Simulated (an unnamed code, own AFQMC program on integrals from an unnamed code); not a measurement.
# CHAlGa (doublet): AFQMC on the coupled-cluster ladder at distance C2–Ga3 = 5.029 Å, cc-pVDZ

Aim: compute CHAlGa (doublet) with auxiliary-field quantum Monte Carlo on the same integrals as coupled cluster, and set the energies side by side.

Program: unnamed code, Gaussian basis, and an in-house AFQMC program on its integrals; all values are calculated. Level of theory: cc-pVDZ, frozen cores. These are calculated values, not measurements.

Plan: PBE (unrestricted); r2SCAN (unrestricted); PBE0 (unrestricted); B3LYP (unrestricted); wB97M-V (unrestricted); B2PLYP (unrestricted); CCSD(T) on UHF; CCSDT(Q) on UHF; Phaseless AFQMC, CISD trial on UHF; Phaseless AFQMC, single-determinant trial on UHF.

## Step 1: The geometry

The geometry derives from a PBE0/def2-TZVP stationary point (not a proven minimum). One bond is set to the value named and the two fragments are kept rigid. No spin-orbit coupling is included. The filled d shell of Ga may be among the frozen orbitals whatever the setting's name suggests.

4 atoms, charge 0, spin multiplicity 2.

Atoms are counted from 1 here; the program's logs count them from 0.

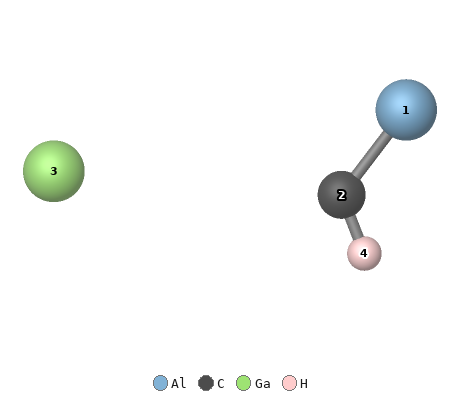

The geometry (aluminium light blue, carbon dark grey, gallium green, hydrogen pink); atoms are numbered from 1 in the order of the file.

As a file:

```
Al    0.0000    0.6368    4.0760
C     0.0000    1.6165    2.4895
Ga    0.0000   -0.5642   -2.0422
H     0.0000    2.7149    2.4899
```

## Step 2: PBE (unrestricted)

Contents of in.yaml:

```yaml
crystal:
  periodic: [false, false, false]
  atoms:
    - {symbol: Al, position_ang: [0.000000, 0.636831, 4.076011]}
    - {symbol: C, position_ang: [0.000000, 1.616481, 2.489453]}
    - {symbol: Ga, position_ang: [0.000000, -0.564150, -2.042179]}
    - {symbol: H, position_ang: [0.000000, 2.714928, 2.489944]}
basis:
  gaussian: {orbitals: cc-pVDZ}
magnetization: {spin_polarized: true, initial_magnetization: 1}
hamiltonian: {xc: {name: PBE}}
output: {orbitals: {seedname: orbitals}}
```

Launch:

```sh
$ dft run in.yaml --threads 1 --pin off --events-out ev --progress --plain --max-ram 1382MiB
```

The log of the run (excerpt; [...] marks lines left out):

```text
Functional definition: PBE
  name "PBE"
  cite "Perdew, Burke & Ernzerhof, Phys. Rev. Lett. 77, 3865 (1996) doi:10.1103/PhysRevLett.77.3865"
  parent pbe
[...]
869 factors; their error is unknown
[...]
mean field -60008.64706444 eV, -2205.2771042962 hartree, gradient 2.4e-6 eV, S^2 1.549217; 26 other end points of the search recorded, 0 dependent functions left out
reference -60008.64710661 eV, -2205.2771058461 hartree; 26, 25 occupied and 38, 39 virtual orbitals, 869 factors
Total energy: -60008.64710661 eV, -2205.2771058461 hartree
```

Run time: 69 s. Hardware: 1 thread of Intel Xeon Platinum 8488C (Sapphire Rapids), shared host.

From the report: ⟨S²⟩ of the determinant 1.549 (pure doublet: 0.75). The determinant of PBE (⟨S²⟩ 1.55) is far from a pure spin state, so its energy mixes those of several spin states; that is harmless only where they are near-degenerate.

## Step 3: r2SCAN (unrestricted)

Edit in.yaml of step 2 so:

```diff
@@ -10,3 +10,2 @@
 magnetization: {spin_polarized: true, initial_magnetization: 1}
-hamiltonian: {xc: {name: PBE}}
-output: {orbitals: {seedname: orbitals}}
+hamiltonian: {xc: {name: r2SCAN}}
```

The command is unchanged.

The log of the run (excerpt; [...] marks lines left out):

```text
Functional definition: r2SCAN
  name "r2SCAN"
  cite "Furness, Kaplan, Ning, Perdew & Sun, J. Phys. Chem. Lett. 11, 8208 (2020) doi:10.1021/acs.jpclett.0c02405"
  cite "Furness, Kaplan, Ning, Perdew & Sun, J. Phys. Chem. Lett. 11, 9248 (2020) doi:10.1021/acs.jpclett.0c03077"
  parent r2scan
[...]
869 factors; their error is unknown
[...]
mean field -60019.78567347 eV, -2205.6864406281 hartree, gradient 3.9e-6 eV, S^2 1.692049; 18 other end points of the search recorded, 0 dependent functions left out
reference -60019.78569083 eV, -2205.6864412660 hartree; 26, 25 occupied and 38, 39 virtual orbitals, 869 factors
Total energy: -60019.78569083 eV, -2205.6864412660 hartree
```

It took 1.7 min on 1 thread of Intel Xeon Platinum 8488C (Sapphire Rapids), shared host.

From the report: ⟨S²⟩ of the determinant 1.692 (pure doublet: 0.75). The determinant of r2SCAN (⟨S²⟩ 1.69) is far from a pure spin state, so its energy mixes those of several spin states; that is harmless only where they are near-degenerate.

## Step 4: PBE0 (unrestricted)

Edit in.yaml of step 3 so:

```diff
@@ -10,2 +10,3 @@
 magnetization: {spin_polarized: true, initial_magnetization: 1}
-hamiltonian: {xc: {name: r2SCAN}}
+hamiltonian: {xc: {name: PBE0}}
+output: {orbitals: {seedname: orbitals}}
```

Launched as before.

The log of the run (excerpt; [...] marks lines left out):

```text
Functional definition: PBE0
  name "PBE0"
  cite "Adamo & Barone, J. Chem. Phys. 110, 6158 (1999) doi:10.1063/1.478522"
  cite "Perdew, Burke & Ernzerhof, Phys. Rev. Lett. 77, 3865 (1996) doi:10.1103/PhysRevLett.77.3865"
  parent pbe
[...]
683 factors; integrals over basis functions are off by at most 8.3e-4 eV
[...]
mean field -60010.32673417 eV, -2205.3388310202 hartree, gradient 3.3e-6 eV, S^2 1.733851; 18 other end points of the search recorded, 0 dependent functions left out
reference -60010.32676592 eV, -2205.3388321872 hartree; 26, 25 occupied and 38, 39 virtual orbitals, 683 factors
Total energy: -60010.32676592 eV, -2205.3388321872 hartree
```

Run time: 45 s. Hardware: 1 thread of Intel Xeon Platinum 8488C (Sapphire Rapids), shared host.

From the report: ⟨S²⟩ of the determinant 1.734 (pure doublet: 0.75). The determinant of PBE0 (⟨S²⟩ 1.73) is far from a pure spin state, so its energy mixes those of several spin states; that is harmless only where they are near-degenerate.

## Step 5: B3LYP (unrestricted)

Edit in.yaml of step 4 so:

```diff
@@ -10,3 +10,2 @@
 magnetization: {spin_polarized: true, initial_magnetization: 1}
-hamiltonian: {xc: {name: PBE0}}
-output: {orbitals: {seedname: orbitals}}
+hamiltonian: {xc: {name: B3LYP}}
```

Same command.

The log of the run (excerpt; [...] marks lines left out):

```text
Functional definition: B3LYP
  name "B3LYP"
  cite "Stephens, Devlin, Chabalowski & Frisch, J. Phys. Chem. 98, 11623 (1994) doi:10.1021/j100096a001"
  cite "Becke, Phys. Rev. A 38, 3098 (1988) doi:10.1103/PhysRevA.38.3098"
  cite "Lee, Yang & Parr, Phys. Rev. B 37, 785 (1988) doi:10.1103/PhysRevB.37.785"
  cite "Vosko, Wilk & Nusair, Can. J. Phys. 58, 1200 (1980) doi:10.1139/p80-159"
[...]
683 factors; integrals over basis functions are off by at most 8.3e-4 eV
[...]
mean field -60023.82076954 eV, -2205.8347276738 hartree, gradient 2.4e-6 eV, S^2 1.654048; 17 other end points of the search recorded, 0 dependent functions left out
reference -60023.82102238 eV, -2205.8347369654 hartree; 26, 25 occupied and 38, 39 virtual orbitals, 683 factors
Total energy: -60023.82102238 eV, -2205.8347369654 hartree
```

Wall time 43 s (1 thread of Intel Xeon Platinum 8488C (Sapphire Rapids), shared host).

From the report: ⟨S²⟩ of the determinant 1.654 (pure doublet: 0.75). The determinant of B3LYP (⟨S²⟩ 1.65) is far from a pure spin state, so its energy mixes those of several spin states; that is harmless only where they are near-degenerate.

## Step 6: wB97M-V (unrestricted)

Edit in.yaml of step 5 so:

```diff
@@ -10,2 +10,3 @@
 magnetization: {spin_polarized: true, initial_magnetization: 1}
-hamiltonian: {xc: {name: B3LYP}}
+hamiltonian: {xc: {name: wB97M-V}}
+output: {orbitals: {seedname: orbitals}}
```

Same command.

The log of the run (excerpt; [...] marks lines left out):

```text
Functional definition: wB97M-V
  name "wB97M-V"
  cite "Mardirossian & Head-Gordon, J. Chem. Phys. 144, 214110 (2016) doi:10.1063/1.4952647"
  cite "Becke, J. Chem. Phys. 107, 8554 (1997) doi:10.1063/1.475007"
  cite "Vydrov & Van Voorhis, J. Chem. Phys. 133, 244103 (2010) doi:10.1063/1.3521275"
  # Of w^i u^j: cxij and so on, Table III.
[...]
  gx(w, u) = 1 - cx + cx01*u + cx10*w
  gss(w, u) = css00 + css04*u^4 + css10*w + css20*w^2 + css43*w^4*u^3
  gos(w, u) = cos00 + cos10*w + (cos20 + cos21*u)*w^2 + (cos60 + cos61*u)*w^6
[...]
      + integral(e_c_pw_mod_opposite_spin*gos(b97_w_opposite, b97_u_opposite)) + vv10(b, c)
683 factors; integrals over basis functions are off by at most 8.3e-4 eV
207 factors; integrals over basis functions are off by at most 1.8e-5 eV
[...]
mean field -60018.03938826 eV, -2205.6222658302 hartree, gradient 2.9e-6 eV, S^2 1.771109; 10 other end points of the search recorded, 0 dependent functions left out
reference -60018.03943365 eV, -2205.6222674983 hartree; 26, 25 occupied and 38, 39 virtual orbitals, 683 factors
Total energy: -60018.03943365 eV, -2205.6222674983 hartree
```

Run time: 91 s. Hardware: 1 thread of Intel Xeon Platinum 8488C (Sapphire Rapids), shared host; peak memory 0.36 GiB.

From the report: ⟨S²⟩ of the determinant 1.771 (pure doublet: 0.75). The determinant of wB97M-V (⟨S²⟩ 1.77) is far from a pure spin state, so its energy mixes those of several spin states; that is harmless only where they are near-degenerate.

## Step 7: B2PLYP (unrestricted)

Edit in.yaml of step 6 so:

```diff
@@ -10,3 +10,3 @@
 magnetization: {spin_polarized: true, initial_magnetization: 1}
-hamiltonian: {xc: {name: wB97M-V}}
-output: {orbitals: {seedname: orbitals}}
+hamiltonian: {xc: {name: B2PLYP}}
+correlation: {electrons: outside_noble_gas}
```

The command is unchanged.

The log of the run (excerpt; [...] marks lines left out):

```text
Functional definition: B2PLYP
  name "B2PLYP"
  cite "Grimme, J. Chem. Phys. 124, 034108 (2006) doi:10.1063/1.2148954"
  cite "Becke, Phys. Rev. A 38, 3098 (1988) doi:10.1103/PhysRevA.38.3098"
  cite "Lee, Yang & Parr, Phys. Rev. B 37, 785 (1988) doi:10.1103/PhysRevB.37.785"
[...]
683 factors; integrals over basis functions are off by at most 8.3e-4 eV
[...]
mean field -60004.47500019 eV, -2205.1237837630 hartree, gradient 2.5e-10 eV, S^2 1.827707; 15 other end points of the search recorded, 0 dependent functions left out
20 core orbitals not correlated: weight in the atoms' cores, before any rotation towards them, 1.000 or more for the frozen orbitals, at most 0.000 for the correlated occupied ones
reference -60004.47516229 eV, -2205.1237897200 hartree; 6, 5 occupied and 38, 39 virtual orbitals, 683 factors
second order -5.62247268 eV of doubles, -0.00000000 eV of singles
Total energy: -60005.99322991 eV, -2205.1795776763 hartree
```

Wall time 39 s (1 thread of Intel Xeon Platinum 8488C (Sapphire Rapids), shared host).

From the report: ⟨S²⟩ of the determinant 1.828 (pure doublet: 0.75). The determinant of B2PLYP (⟨S²⟩ 1.83) is far from a pure spin state, so its energy mixes those of several spin states; that is harmless only where they are near-degenerate.

## Step 8: CCSD(T) on UHF

Edit in.yaml of step 7 so:

```diff
@@ -10,3 +10,2 @@
 magnetization: {spin_polarized: true, initial_magnetization: 1}
-hamiltonian: {xc: {name: B2PLYP}}
-correlation: {electrons: outside_noble_gas}
+correlation: {method: ccsd_t, electrons: outside_noble_gas, hamiltonian_folder: ham}
```

Same command.

The log of the run (excerpt; [...] marks lines left out):

```text
Functional definition: HF
  name "HF"
  cite "Fock, Z. Phys. 61, 126 (1930) doi:10.1007/BF01340294"
  parent pbe
[...]
683 factors; integrals over basis functions are off by at most 8.3e-4 eV
[...]
mean field -59958.95926932 eV, -2203.4511115053 hartree, gradient 4.6e-10 eV, S^2 2.001189; 46 other end points of the search recorded, 0 dependent functions left out
determinant -59958.95926932 eV, -2203.4511115053 hartree, with singles and doubles -59964.52145884 eV, -2203.6555181998 hartree
determinant -59958.95690712 eV, -2203.4510246958 hartree, with singles and doubles -59964.51805508 eV, -2203.6553931141 hartree
determinant -59958.93450056 eV, -2203.4502012702 hartree, with singles and doubles -59964.49886698 eV, -2203.6546879643 hartree
determinant -59958.36908426 eV, -2203.4294226042 hartree, with singles and doubles -59964.08156877 eV, -2203.6393525379 hartree
[...]
determinant -59958.33324110 eV, -2203.4281053924 hartree, with singles and doubles -59964.11978826 eV, -2203.6407570785 hartree
determinant -59958.33070328 eV, -2203.4280121291 hartree, with singles and doubles -59964.11712499 eV, -2203.6406592051 hartree
determinant -59958.32959243 eV, -2203.4279713064 hartree, with singles and doubles -59964.11577754 eV, -2203.6406096869 hartree
determinant -59958.28404621 eV, -2203.4262975135 hartree, with singles and doubles -59964.07264802 eV, -2203.6390247065 hartree
20 core orbitals not correlated: weight in the atoms' cores, before any rotation towards them, 1.000 or more for the frozen orbitals, at most 0.000 for the correlated occupied ones
reference -59958.95926932 eV, -2203.4511115053 hartree; 6, 5 occupied and 38, 39 virtual orbitals, 683 factors
second order -4.18020786 eV of doubles, -0.00000000 eV of singles
cycle   1  -5.56608226 eV  change   -2.4e-6 eV  update   4.5e-6
perturbative correction -0.14623528 eV, -0.0053740473 hartree
Total energy: -59964.67158686 eV, -2203.6610353028 hartree
```

Run time: 79 s. Hardware: 1 thread of Intel Xeon Platinum 8488C (Sapphire Rapids), shared host.

From the report: ⟨S²⟩ of the determinant 2.001 (pure doublet: 0.75); correlation -5.7123 eV; T1 0.048; largest double amplitude 0.09. The determinant of CCSD(T) (⟨S²⟩ 2.00) is far from a pure spin state, so its energy mixes those of several spin states; high orders of coupled cluster remove much of that, low ones don't.

This run also writes the integrals to the folder ham.

(Part 1 of 2 ends here.)
